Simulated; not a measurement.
**Single-point calculation of Si**

The run: single-point calculation of Si (I4₁/amd, 8 atoms in the cell). Method and program: DFT r2SCAN, scalar-relativistic, plane waves, PAW, no spin polarisation.

The structure derives from a Materials Project entry. It belongs to a series of runs on one base structure; here: the relaxed cell repeated 4 times. Figures and captions count atoms from 1; the log counts them from 0 in places.

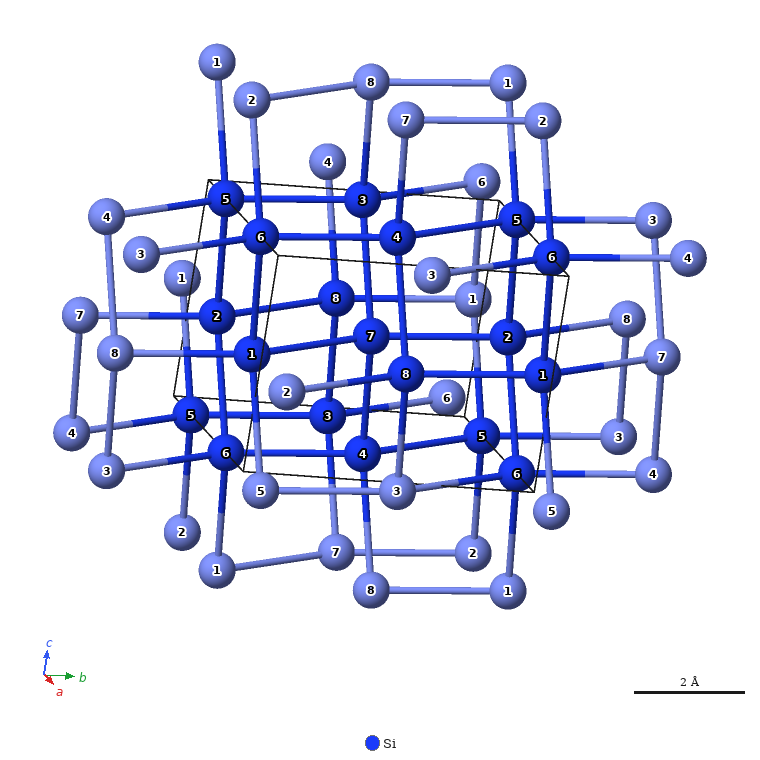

*The structure as given in the input (ball-and-stick view of the cell of the calculation, seen slightly off an axis; neighbours outside the cell are drawn fainter; atoms are numbered from 1 in the order of the input). An atom can appear more than once, as a periodic image.*

## Summary

```json
{"quantity": "outcome", "value": "converged"}
{"quantity": "space group (tolerance 0.01 Å)", "value": "I4₁/amd (141)"}
{"quantity": "electrons treated", "value": "32"}
{"quantity": "free energy", "value": "−5109.1361 eV"}
{"quantity": "Fermi energy", "value": "9.699 eV"}
{"quantity": "gap on the k-point mesh", "value": "none (metallic)"}
{"quantity": "pressure", "value": "−0.05 GPa"}
{"quantity": "largest force (length of the vector)", "value": "under 0.001 eV/Å"}
{"quantity": "hardware", "value": "2 threads of Arm Neoverse V2, 24 GiB of memory available, shared host"}
{"quantity": "wall time", "value": "39 s (CPU time 77 s)"}
{"quantity": "peak memory", "value": "1.1 GiB"}
```

## Input
```yaml
crystal:
  lattice:
    - [0.0, 0.0, 5.2894863552]
    - [0.0, -4.8024020147, 2.6447431776]
    - [4.8024020147, 0.0, 2.6447431776]
  atoms:
    - { symbol: Si, position: [0.875, 0.0, 0.5] }
    - { symbol: Si, position: [0.375, 1.0, 0.5] }
    - { symbol: Si, position: [0.125, 0.5, 0.0] }
    - { symbol: Si, position: [0.625, 0.5, 0.0] }
    - { symbol: Si, position: [0.25, 1.0, 0.0] }
    - { symbol: Si, position: [0.75, 1.0, 0.0] }
    - { symbol: Si, position: [0.5, 0.5, 0.5] }
    - { symbol: Si, position: [0.0, 0.5, 0.5] }
basis:
  ecutwfc: 500
kpoints:
  mp_grid: { grid: [14, 14, 14] }
hamiltonian:
  xc: r2scan
scf:
  occupations: { method: gaussian, width: 0.15 }
output:
  forces: true
  stress: true
  eigenvalues: true
```

Command:
```bash
dft run input.yaml --threads 2 --pin off --max-ram 5120MiB --backend cpu --events-out ev --progress --plain --runs-dir out
```

## What the program printed
```
Engine: dft, aarch64-unknown-linux-gnu
Pseudopotentials: kind: paw
Pseudopotential: Si, paw, valence charge 4, recommended cutoff 500 eV (meta_gga), Si.paw
Functional definition: r2SCAN
  parameter k0 = 0.174
  parameter k1 = 0.065
  parameter a1 = 4.9479
  exchange = r2scan_x(k0 = k0, k1 = k1, a1 = a1)
  correlation = r2scan_c
Crystal: 8 atoms, lattice volume = 121.992 Å³
Basis set: ecut = 500 eV, 3065 PW (Γ), exchange–correlation on 160×160×160 points (64 copies of the dense FFT grid, shifted against one another)
Bands: 24, of which v1, the nominal top of the filled ones, is band 16 counted from 1 (15 counted from 0)
Symmetry: 64 space group operations
Space group: I41/amd (ITA 141), of the structure as read, at distance tolerance 5.0e-5 Å
k-points: 244 of 2744
Non-local potential: Si, projectors of the file, l = 0: 2, l = 1: 2, l = 2: 2
PAW form: soft (Blöchl's): semilocal exchange-correlation on the pseudo side does not see the compensation charge
PAW frozen core: Si, regenerated for the run's functional (the file was generated under x = pbe(κ = 0.804, μ = 0.2195149727645171), c = pbe(β = 0.06672455060314922))
PAW one-centre angular grid: Si, 302 points (default); XC on 160 Gauss nodes
Initial density: superposition of atomic densities (neutral atoms: chi_scale 0, normalization atom), corrected by the library's trained network
Initial wavefunctions: pseudopotential atomic-orbital guess
Functional: x = r2scan, c = r2scan; τ floored in thin density (d = 2e-4 eV/Å³)
SCF iter   1: F=—  HF=-5108.956109 eV  |F-HF|=—  |Δ(HF+E_count)|=         —  Δρ=4.27e-3  dr2=1.51e-2  dr2_τ=3.81e-2  ethr=1.77e-3  ⟨swp⟩=7.8  Hψ=34533  notcnv=0
preconditioner: auto → Kerker (q_TF=auto, 2.183 Å⁻¹)  [metal: Δε(μ)=0.004 eV  Ē_g=8.497 eV  σ=0.150 eV  W_gap=0.02  n_scr=16 (ndim 8)  ℏωp=19.0 eV  f_vac=0.000  D(μ)=2.89/eV (n_scr^D=16)]
SCF iter   2: F=—  HF=-5109.130981 eV  |F-HF|=—  |Δ(HF+E_count)|=   1.75e-1  Δρ=3.19e-3  dr2=7.79e-3  dr2_τ=3.32e-5  ethr=4.72e-5  ⟨swp⟩=2.0  Hψ=13148  notcnv=0  defer=504
SCF iter   3: F=—  HF=-5109.135792 eV  |F-HF|=—  |Δ(HF+E_count)|=   4.81e-3  Δρ=1.90e-4  dr2=1.88e-5  dr2_τ=1.37e-5  ethr=2.43e-5  ⟨swp⟩=2.0  Hψ=9209  notcnv=0  defer=504
SCF iter   4: F=—  HF=-5109.136057 eV  |F-HF|=—  |Δ(HF+E_count)|=   2.66e-4  Δρ=5.83e-5  dr2=2.39e-6  dr2_τ=4.47e-8  ethr=5.88e-8  ⟨swp⟩=2.0  Hψ=9375  notcnv=0  defer=504
SCF iter   5: F=—  HF=-5109.136064 eV  |F-HF|=—  |Δ(HF+E_count)|=   6.58e-6  Δρ=1.16e-5  dr2=1.08e-7  dr2_τ=2.22e-9  ethr=7.48e-9  ⟨swp⟩=2.0  Hψ=9288  notcnv=0  defer=504
SCF iter   6: F=-5109.136064 eV  HF=-5109.136064 eV  |F-HF|=1.86e-8  |Δ(HF+E_count)|=   1.73e-7  Δρ=3.10e-6  dr2=1.03e-8  dr2_τ=1.23e-10  ethr=3.13e-10  ⟨swp⟩=9.5  Hψ=28210  notcnv=0
SCF 1 converged in 6 iterations: F = -5109.136064 eV  dr2 = 1.03e-8
  greatest PAW one-centre occupation: 0.663 electrons in one spin orbital (limit 2), on the Si atom at site 7 (counted from 0), in its partial waves of l = 0
```

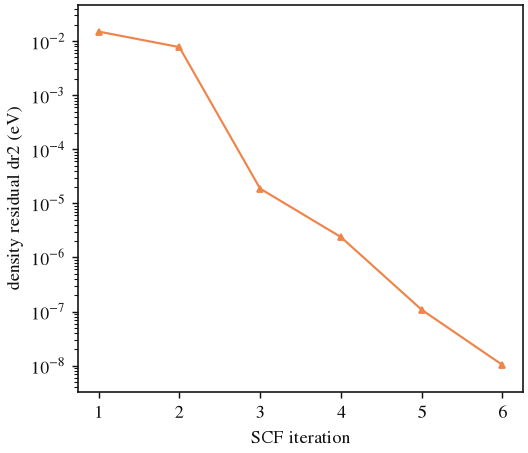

*Convergence of the self-consistent field: density residual dr2 against the SCF iteration.*

The residual falls at every step.

```
SCF converged after 6 iterations
Free energy (F): -5109.136064 eV
Harris-Foulkes:  -5109.136064 eV  (|F-HF|=1.86e-8)
Internal energy: -5109.103576 eV  (E = F + TS)
E sigma→0 (E₀):  -5109.119820 eV
Entropy (-TS):   -0.032488 eV (-4.061 meV/atom)
Fermi energy:    9.698822 eV
--- Per-component energies (eV) ---
  E_band       = 126.727881
  E_kinetic    = 328.824972
  E_local      = -11.964698  (includes V_loc(G=0)·N_el)
  E_nonlocal   = 196.231069
  E_hartree    = 9.768686
  E_xc         = -415.787561
  E_vxc        = -405.290129  (∫ρ·V_xc dr)
  E_paw        = -4153.358612  (= ΣΔE_a)
  E_vpaw       = -17.403767  (= ΣTr[D̂ρ^β])
  E_aug_tail   = 0.000039  (compensation charges beyond the density's cutoff)
  E_vtau       = 16.792367  (kinetic-family band-sum trace: ∫τ·v_τ [+ j·A + Jᵃ·Aᵃ] dr)
  E_ewald      = -1062.206007
  E_core_change = -0.611464  (= ΣΔE_core)
  E_smearing   = -0.032488  (= −TS)
  E_closure    = 0.000000  (closes the sum)
  Σ components = -5109.136064   (vs F -5109.136064, Δ=0.00e0)
--- Forces (eV/Å), atoms counted from 1 ---
  atom   1  Si    -0.00000000    -0.00000000    -0.00000000
  atom   2  Si    -0.00000000    -0.00000000     0.00000000
  atom   3  Si     0.00000000    -0.00000000     0.00000000
  atom   4  Si     0.00000000    -0.00000000    -0.00000000
  atom   5  Si    -0.00000000     0.00000000     0.00000000
  atom   6  Si    -0.00000000    -0.00000000     0.00000000
  atom   7  Si     0.00000000    -0.00000000     0.00000000
  atom   8  Si     0.00000000     0.00000000    -0.00000000
  max |Σ_I F_I| component: 2.43e-17 eV/Å
--- Stress (GPa, compression-positive) ---
       -0.058144      -0.000000       0.000000
        0.000000      -0.058144       0.000000
       -0.000000       0.000000      -0.031035
  P = ⅓ Tr σ = -0.0491 GPa (-0.491 kbar)
--- Band table (eV; the first three rows and the last of 244) ---
  k-point 0: bands = ["-4.7970", "0.9411", "0.9411", "2.5697", "2.5697", "3.2427", "3.2427", "3.2427", "3.2427", "4.2877", "4.2877", "4.2877", "4.2877", "6.9618", "6.9618", "7.6585", "11.5743", "14.0358", "14.0358", "14.0358", "14.0358", "15.9251", "15.9251", "16.1768"]
  k-point 1: bands = ["-4.7634", "0.5621", "0.9745", "2.6003", "2.8937", "2.8937", "3.0084", "3.4325", "3.4325", "4.1827", "4.1827", "4.6683", "4.6683", "6.3924", "6.8196", "8.2807", "11.7794", "13.3205", "13.3205", "14.5922", "14.5922", "15.7149", "15.7149", "15.8245"]
  k-point 2: bands = ["-4.6627", "-0.1228", "1.0747", "2.5621", "2.5621", "2.6922", "3.2782", "3.2782", "3.8722", "4.5401", "4.5401", "5.1434", "5.1434", "5.6289", "6.4541", "9.2018", "12.3332", "12.4923", "12.4923", "14.5738", "14.5738", "15.1498", "15.1498", "15.4184"]
  k-point 243: bands = ["-2.0298", "-2.0298", "-1.5704", "-1.5704", "3.5171", "3.5171", "3.9673", "3.9673", "5.2116", "5.2116", "5.6097", "5.6097", "8.4543", "8.4543", "8.8773", "8.8773", "10.1241", "10.1241", "11.1952", "11.1952", "14.4071", "14.4071", "14.7104", "14.7104"]
```

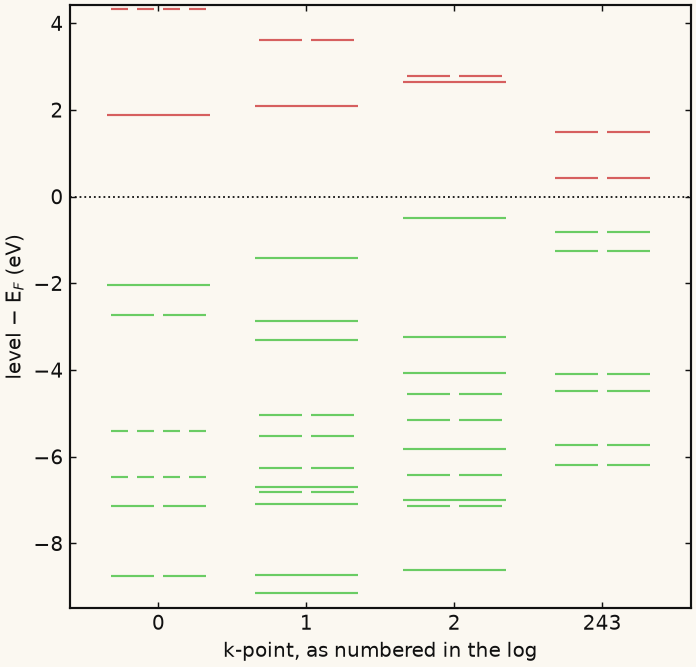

*Kohn–Sham levels near the Fermi level (dotted) at the few k-points that the log prints; levels within 0.02 eV of each other stand side by side.*

The system is metallic on the full mesh.
